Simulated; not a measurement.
**KPd: geometry relaxation (part 1 of 2)**

System: KPd (Pm-3m, 2 atoms in the cell).
Method: DFT r2SCAN, scalar-relativistic, plane waves, PAW, no spin polarisation.

The structure was made by swapping elements on the sites of another compound; it need not be a known phase. It belongs to a series of runs on one base structure; here: Cu -> K on all its sites, cell and atoms relaxed.

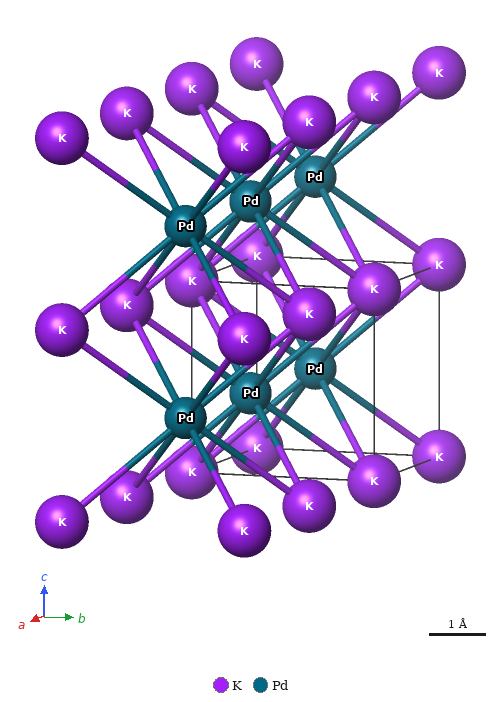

Fig. 1: The input geometry (ball-and-stick view of the cell of the calculation, repeated 3 × 1 × 2, seen slightly off an axis). An atom can appear more than once, as a periodic image. Near neighbours in the periodic cell (some may lie outside the picture): K has 8 Pd at 3.03 Å; Pd has 8 K at 3.03 Å.

### Summary

| quantity | value |
| --- | --- |
| outcome | converged |
| space group (tolerance 0.01 Å) | Pm-3m (221) |
| electrons treated | 27 |
| free energy | −8527.4846 eV |
| Fermi energy | 8.418 eV |
| gap on the k-point mesh | none (metallic) |
| pressure | 0.05 GPa |
| final volume | 51.16 Å³ |
| largest force (length of the vector) at the end | under 0.001 eV/Å |
| final cell | a = 3.712 Å, b = 3.712 Å, c = 3.712 Å, α = 90.00°, β = 90.00°, γ = 90.00° |
| hardware | 1 thread of Arm Neoverse V1, 24 GiB of memory available, shared host |
| wall time | 56 s |
| peak memory | 0.49 GiB |

### Input
```yaml
crystal:
  lattice:
    - [3.4963687622, 0.0, 0.0]
    - [0.0, 3.4963687622, 0.0]
    - [0.0, 0.0, 3.4963687622]
  atoms:
    - { symbol: K, position: [0.0, 0.0, 0.0] }
    - { symbol: Pd, position: [0.5, 0.5, 0.5] }
basis:
  ecutwfc: 500
kpoints:
  mp_grid: { grid: [12, 12, 12] }
hamiltonian:
  xc: r2scan
scf:
  occupations: { method: gaussian, width: 0.1 }
output:
  forces: true
  stress: true
  eigenvalues: true
relax:
  adjacent_minimum: "off"
  f_tol: 0.01
  max_steps: 60
  cell: { stress_tol: 0.1 }
```

Launched with:
```bash
dft run input.yaml --threads 1 --pin off --max-ram 2560MiB --backend cpu --events-out ev --progress --plain --runs-dir out
```

### The program's output
```
Engine: dft, aarch64-unknown-linux-gnu
Pseudopotentials: kind: paw
Pseudopotential: K, paw, valence charge 9, recommended cutoff 500 eV (meta_gga), K.paw
Pseudopotential: Pd, paw, valence charge 18, recommended cutoff 500 eV (meta_gga), Pd.paw
Functional definition: r2SCAN
  parameter k0 = 0.174
  parameter k1 = 0.065
  parameter a1 = 4.9479
  exchange = r2scan_x(k0 = k0, k1 = k1, a1 = a1)
  correlation = r2scan_c
Crystal: 2 atoms, lattice volume = 42.742 Å³
Basis set: ecut = 500 eV, 1045 PW (Γ), exchange–correlation on 108×108×108 points (64 copies of the dense FFT grid, shifted against one another)
Bands: 18, of which v1, the nominal top of the filled ones, is band 14 counted from 1 (13 counted from 0)
Symmetry: 48 space group operations
Space group: Pm-3m (ITA 221), of the structure as read, at distance tolerance 3.5e-5 Å
k-points: 84 of 1728
Non-local potential: K, projectors of the file, l = 0: 3, l = 1: 2, l = 2: 2
Non-local potential: Pd, projectors of the file, l = 0: 2, l = 1: 2, l = 2: 2, l = 3: 1
PAW form: soft (Blöchl's): semilocal exchange-correlation on the pseudo side does not see the compensation charge
PAW frozen core: K, regenerated for the run's functional (the file was generated under x = pbe(κ = 0.804, μ = 0.2195149727645171), c = pbe(β = 0.06672455060314922))
PAW frozen core: Pd, regenerated for the run's functional (the file was generated under x = pbe(κ = 0.804, μ = 0.2195149727645171), c = pbe(β = 0.06672455060314922))
PAW one-centre angular grid: K, 302 points (default); XC on 160 Gauss nodes
PAW one-centre angular grid: Pd, 590 points (default); XC on 160 Gauss nodes
Initial density: superposition of atomic densities (neutral atoms: chi_scale 0, normalization atom), corrected by the library's trained network
Initial wavefunctions: pseudopotential atomic-orbital guess
Functional: x = r2scan, c = r2scan; τ floored in thin density (d = 2e-4 eV/Å³)
SCF iter   1: F=—  HF=-8527.314210 eV  |F-HF|=—  |Δ(HF+E_count)|=         —  Δρ=1.04e-2  dr2=3.65e-2  dr2_τ=1.03e-2  ethr=1.77e-3  ⟨swp⟩=5.5  Hψ=7675  notcnv=0
preconditioner: auto → none  [insulator: Δε(μ)=0.139 eV  Ē_g=11.467 eV  σ=0.100 eV  W_gap=0.64  n_scr=6 (ndim 8)  ℏωp=23.4 eV  f_vac=0.000  D(μ)=0.49/eV (n_scr^D=0)  ε∞_Penn≈5.2]
SCF iter   2: F=—  HF=-8527.337848 eV  |F-HF|=—  |Δ(HF+E_count)|=   2.36e-2  Δρ=9.61e-3  dr2=3.78e-2  dr2_τ=3.17e-3  ethr=1.35e-4  ⟨swp⟩=2.0  Hψ=2982  notcnv=0  defer=35
SCF iter   3: F=—  HF=-8527.329821 eV  |F-HF|=—  |Δ(HF+E_count)|=   8.03e-3  Δρ=2.71e-3  dr2=1.60e-3  dr2_τ=1.59e-4  ethr=1.35e-4  ⟨swp⟩=2.0  Hψ=2150  notcnv=0  defer=35
SCF iter   4: F=—  HF=-8527.329803 eV  |F-HF|=—  |Δ(HF+E_count)|=   1.82e-5  Δρ=6.99e-4  dr2=1.71e-4  dr2_τ=1.72e-5  ethr=5.92e-6  ⟨swp⟩=1.8  Hψ=1654  notcnv=0  defer=35
SCF iter   5: F=—  HF=-8527.329796 eV  |F-HF|=—  |Δ(HF+E_count)|=   6.20e-6  Δρ=1.32e-4  dr2=3.76e-6  dr2_τ=5.31e-7  ethr=6.33e-7  ⟨swp⟩=2.0  Hψ=1838  notcnv=0  defer=35
SCF iter   6: F=—  HF=-8527.329801 eV  |F-HF|=—  |Δ(HF+E_count)|=   4.26e-6  Δρ=5.46e-5  dr2=1.32e-6  dr2_τ=5.70e-8  ethr=1.39e-8  ⟨swp⟩=3.0  Hψ=2615  notcnv=0  defer=35
SCF iter   7: F=—  HF=-8527.329801 eV  |F-HF|=—  |Δ(HF+E_count)|=   1.25e-7  Δρ=2.16e-5  dr2=2.08e-7  dr2_τ=5.36e-9  ethr=4.88e-9  ⟨swp⟩=2.2  Hψ=1764  notcnv=0  defer=35
SCF iter   8: F=-8527.329801 eV  HF=-8527.329801 eV  |F-HF|=6.63e-9  |Δ(HF+E_count)|=   2.11e-8  Δρ=4.51e-6  dr2=8.58e-9  dr2_τ=1.69e-10  ethr=3.70e-10  ⟨swp⟩=5.7  Hψ=5202  notcnv=0
SCF 1 converged in 8 iterations: F = -8527.329801 eV  dr2 = 8.58e-9
  greatest PAW one-centre occupation: 1.004 electrons in one spin orbital (limit 2), on the Pd atom at site 1 (counted from 0), in its partial waves of l = 0
relax step   1: F+E_penalty+E_count = -8527.32980056 eV  Δ(F+E_penalty+E_count) = +0.000e0 eV  max|allowed force component| = 2.298e-28 eV/Å  Δτ_max = 0.0000 Å  P = +6.949 GPa  Ω = 42.742 Å³  (8 SCF iters, dr2 threshold 1.00e-7 eV, accepted)
Crystal: 2 atoms, lattice volume = 49.302 Å³
Basis set: ecut = 500 eV, 1237 PW (Γ), exchange–correlation on 108×108×108 points (64 copies of the dense FFT grid, shifted against one another)
Initial density: handed on by an earlier stage of this run
Initial wavefunctions: those handed on with the density
iter 1 solved again at ethr=1.17e-3 eV; its pass at ethr=3.10e-3 eV (dr2=3.16e-1 eV) is discarded
SCF iter   1: F=—  HF=-8526.792215 eV  |F-HF|=—  |Δ(HF+E_count)|=         —  Δρ=2.18e-2  dr2=3.26e-1  dr2_τ=5.19e-1  ethr=1.17e-3  ⟨swp⟩=1.0  Hψ=9287  notcnv=0
preconditioner: auto → Resta (q_TF=auto, 2.468 Å⁻¹)  ε∞=4.9  [insulator: Δε(μ)=0.107 eV  Ē_g=11.018 eV  σ=0.100 eV  W_gap=0.53  n_scr=18 (ndim 8)  ℏωp=21.8 eV  f_vac=0.000  D(μ)=0.68/eV (n_scr^D=0)  ε∞_Penn≈4.9]
SCF iter   2: F=—  HF=-8527.489876 eV  |F-HF|=—  |Δ(HF+E_count)|=   6.98e-1  Δρ=1.53e-2  dr2=8.47e-2  dr2_τ=1.77e-2  ethr=1.17e-3  ⟨swp⟩=2.3  Hψ=2963  notcnv=0
SCF iter   3: F=—  HF=-8527.475174 eV  |F-HF|=—  |Δ(HF+E_count)|=   1.47e-2  Δρ=4.84e-3  dr2=8.68e-3  dr2_τ=4.86e-4  ethr=3.14e-4  ⟨swp⟩=2.3  Hψ=2604  notcnv=0
SCF iter   4: F=—  HF=-8527.474470 eV  |F-HF|=—  |Δ(HF+E_count)|=   7.05e-4  Δρ=4.34e-3  dr2=7.01e-3  dr2_τ=5.85e-4  ethr=3.22e-5  ⟨swp⟩=2.0  Hψ=3038  notcnv=0  defer=4
SCF iter   5: F=—  HF=-8527.473297 eV  |F-HF|=—  |Δ(HF+E_count)|=   1.17e-3  Δρ=1.35e-3  dr2=6.17e-4  dr2_τ=4.06e-5  ethr=2.60e-5  ⟨swp⟩=2.4  Hψ=2189  notcnv=0  defer=4
SCF iter   6: F=—  HF=-8527.473196 eV  |F-HF|=—  |Δ(HF+E_count)|=   1.01e-4  Δρ=1.33e-4  dr2=5.66e-6  dr2_τ=4.70e-7  ethr=2.29e-6  ⟨swp⟩=2.8  Hψ=2558  notcnv=0  defer=4
SCF iter   7: F=—  HF=-8527.473193 eV  |F-HF|=—  |Δ(HF+E_count)|=   3.07e-6  Δρ=1.24e-5  dr2=5.68e-8  dr2_τ=3.67e-9  ethr=7.41e-10  ⟨swp⟩=4.5  Hψ=7868  notcnv=0
SCF iter   8: F=-8527.473193 eV  HF=-8527.473193 eV  |F-HF|=9.74e-9  |Δ(HF+E_count)|=   4.24e-8  Δρ=6.30e-6  dr2=1.56e-8  dr2_τ=7.32e-10  ethr=2.10e-10  ⟨swp⟩=2.0  Hψ=4815  notcnv=0
SCF 2 converged in 8 iterations: F = -8527.473193 eV  dr2 = 1.56e-8
relax step   2: F+E_penalty+E_count = -8527.47319303 eV  Δ(F+E_penalty+E_count) = -1.434e-1 eV  max|allowed force component| = 7.445e-30 eV/Å  Δτ_max = 0.0000 Å  P = +1.018 GPa  Ω = 49.302 Å³  energy of the carried Pulay correction = -4.121e-3 eV  (8 SCF iters, dr2 threshold 2.00e-7 eV, accepted)
Crystal: 2 atoms, lattice volume = 50.636 Å³
Basis set: ecut = 500 eV, 1309 PW (Γ), exchange–correlation on 108×108×108 points (64 copies of the dense FFT grid, shifted against one another)
iter 1 solved again at ethr=4.38e-5 eV; its pass at ethr=3.10e-3 eV (dr2=1.18e-2 eV) is discarded
SCF iter   1: F=—  HF=-8527.446706 eV  |F-HF|=—  |Δ(HF+E_count)|=         —  Δρ=4.28e-3  dr2=1.30e-2  dr2_τ=1.66e-2  ethr=4.38e-5  ⟨swp⟩=1.0  Hψ=8746  notcnv=0
preconditioner: auto → Kerker (q_TF=auto, 2.457 Å⁻¹)  [metal: Δε(μ)=0.079 eV  Ē_g=10.893 eV  σ=0.100 eV  W_gap=0.41  n_scr=18 (ndim 8)  ℏωp=21.5 eV  f_vac=0.000  D(μ)=0.70/eV (n_scr^D=0)]
SCF iter   2: F=—  HF=-8527.478012 eV  |F-HF|=—  |Δ(HF+E_count)|=   3.13e-2  Δρ=2.15e-3  dr2=1.47e-3  dr2_τ=4.67e-4  ethr=4.38e-5  ⟨swp⟩=2.2  Hψ=2900  notcnv=0
SCF iter   3: F=—  HF=-8527.477835 eV  |F-HF|=—  |Δ(HF+E_count)|=   1.77e-4  Δρ=8.41e-4  dr2=3.67e-4  dr2_τ=1.60e-5  ethr=5.46e-6  ⟨swp⟩=2.0  Hψ=1915  notcnv=0
SCF iter   4: F=—  HF=-8527.477755 eV  |F-HF|=—  |Δ(HF+E_count)|=   8.01e-5  Δρ=5.06e-4  dr2=1.27e-4  dr2_τ=6.38e-6  ethr=1.36e-6  ⟨swp⟩=2.0  Hψ=2641  notcnv=0
SCF iter   5: F=—  HF=-8527.477745 eV  |F-HF|=—  |Δ(HF+E_count)|=   1.01e-5  Δρ=8.11e-5  dr2=3.01e-6  dr2_τ=2.90e-7  ethr=4.69e-7  ⟨swp⟩=2.0  Hψ=1970  notcnv=0
SCF iter   6: F=—  HF=-8527.477747 eV  |F-HF|=—  |Δ(HF+E_count)|=   2.10e-6  Δρ=5.08e-5  dr2=1.26e-6  dr2_τ=4.98e-8  ethr=1.12e-8  ⟨swp⟩=2.0  Hψ=2011  notcnv=0
SCF iter   7: F=-8527.477747 eV  HF=-8527.477747 eV  |F-HF|=7.54e-8  |Δ(HF+E_count)|=   1.94e-8  Δρ=1.81e-5  dr2=1.53e-7  dr2_τ=4.52e-9  ethr=7.41e-10  ⟨swp⟩=2.4  Hψ=5298  notcnv=0
SCF 3 converged in 7 iterations: F = -8527.477747 eV  dr2 = 1.53e-7
relax step   3: F+E_penalty+E_count = -8527.47774684 eV  Δ(F+E_penalty+E_count) = -4.554e-3 eV  max|allowed force component| = 6.886e-30 eV/Å  Δτ_max = 0.0000 Å  P = +0.280 GPa  Ω = 50.636 Å³  energy of the carried Pulay correction = -4.888e-3 eV  (7 SCF iters, dr2 threshold 2.00e-7 eV, accepted)
Crystal: 2 atoms, lattice volume = 51.161 Å³
iter 1 solved again at ethr=5.46e-6 eV; its pass at ethr=3.10e-3 eV (dr2=1.47e-3 eV) is discarded
SCF iter   1: F=—  HF=-8527.473198 eV  |F-HF|=—  |Δ(HF+E_count)|=         —  Δρ=1.64e-3  dr2=1.95e-3  dr2_τ=2.45e-3  ethr=5.46e-6  ⟨swp⟩=2.7  Hψ=8849  notcnv=0
preconditioner: auto → Kerker (q_TF=auto, 2.453 Å⁻¹)  [metal: Δε(μ)=0.070 eV  Ē_g=10.859 eV  σ=0.100 eV  W_gap=0.37  n_scr=18 (ndim 8)  ℏωp=21.4 eV  f_vac=0.000  D(μ)=0.71/eV (n_scr^D=0)]
SCF iter   2: F=—  HF=-8527.477979 eV  |F-HF|=—  |Δ(HF+E_count)|=   4.78e-3  Δρ=8.26e-4  dr2=2.22e-4  dr2_τ=6.99e-5  ethr=5.46e-6  ⟨swp⟩=2.0  Hψ=2559  notcnv=0
SCF iter   3: F=—  HF=-8527.477948 eV  |F-HF|=—  |Δ(HF+E_count)|=   3.09e-5  Δρ=3.20e-4  dr2=5.52e-5  dr2_τ=2.36e-6  ethr=8.22e-7  ⟨swp⟩=2.0  Hψ=1904  notcnv=0
SCF iter   4: F=—  HF=-8527.477937 eV  |F-HF|=—  |Δ(HF+E_count)|=   1.06e-5  Δρ=1.87e-4  dr2=1.82e-5  dr2_τ=8.26e-7  ethr=2.05e-7  ⟨swp⟩=2.0  Hψ=2619  notcnv=0
SCF iter   5: F=—  HF=-8527.477936 eV  |F-HF|=—  |Δ(HF+E_count)|=   9.83e-7  Δρ=3.30e-5  dr2=5.26e-7  dr2_τ=4.23e-8  ethr=6.75e-8  ⟨swp⟩=2.0  Hψ=1972  notcnv=0
SCF iter   6: F=—  HF=-8527.477936 eV  |F-HF|=—  |Δ(HF+E_count)|=   3.01e-7  Δρ=2.04e-5  dr2=2.06e-7  dr2_τ=7.86e-9  ethr=7.27e-10  ⟨swp⟩=5.0  Hψ=6154  notcnv=0
SCF iter   7: F=-8527.477936 eV  HF=-8527.477936 eV  |F-HF|=1.06e-8  |Δ(HF+E_count)|=   3.21e-9  Δρ=6.92e-6  dr2=2.27e-8  dr2_τ=6.62e-10  ethr=7.27e-10  ⟨swp⟩=3.9  Hψ=4309  notcnv=0
SCF 4 converged in 7 iterations: F = -8527.477936 eV  dr2 = 2.27e-8
relax step   4: F+E_penalty+E_count = -8527.47793627 eV  Δ(F+E_penalty+E_count) = -1.894e-4 eV  max|allowed force component| = 2.178e-30 eV/Å  Δτ_max = 0.0000 Å  P = +0.019 GPa  Ω = 51.161 Å³  energy of the carried Pulay correction = -5.184e-3 eV  (7 SCF iters, dr2 threshold 1.96e-7 eV, accepted)
Basis set: ecut = 500 eV, 1309 PW (Γ), exchange–correlation on 120×120×120 points (64 copies of the dense FFT grid, shifted against one another)
Initial wavefunctions: pseudopotential atomic-orbital guess (no wavefunctions were taken with the density)
iter 1 solved again at ethr=1.29e-6 eV; its pass at ethr=3.10e-3 eV (dr2=3.48e-4 eV) is discarded
```
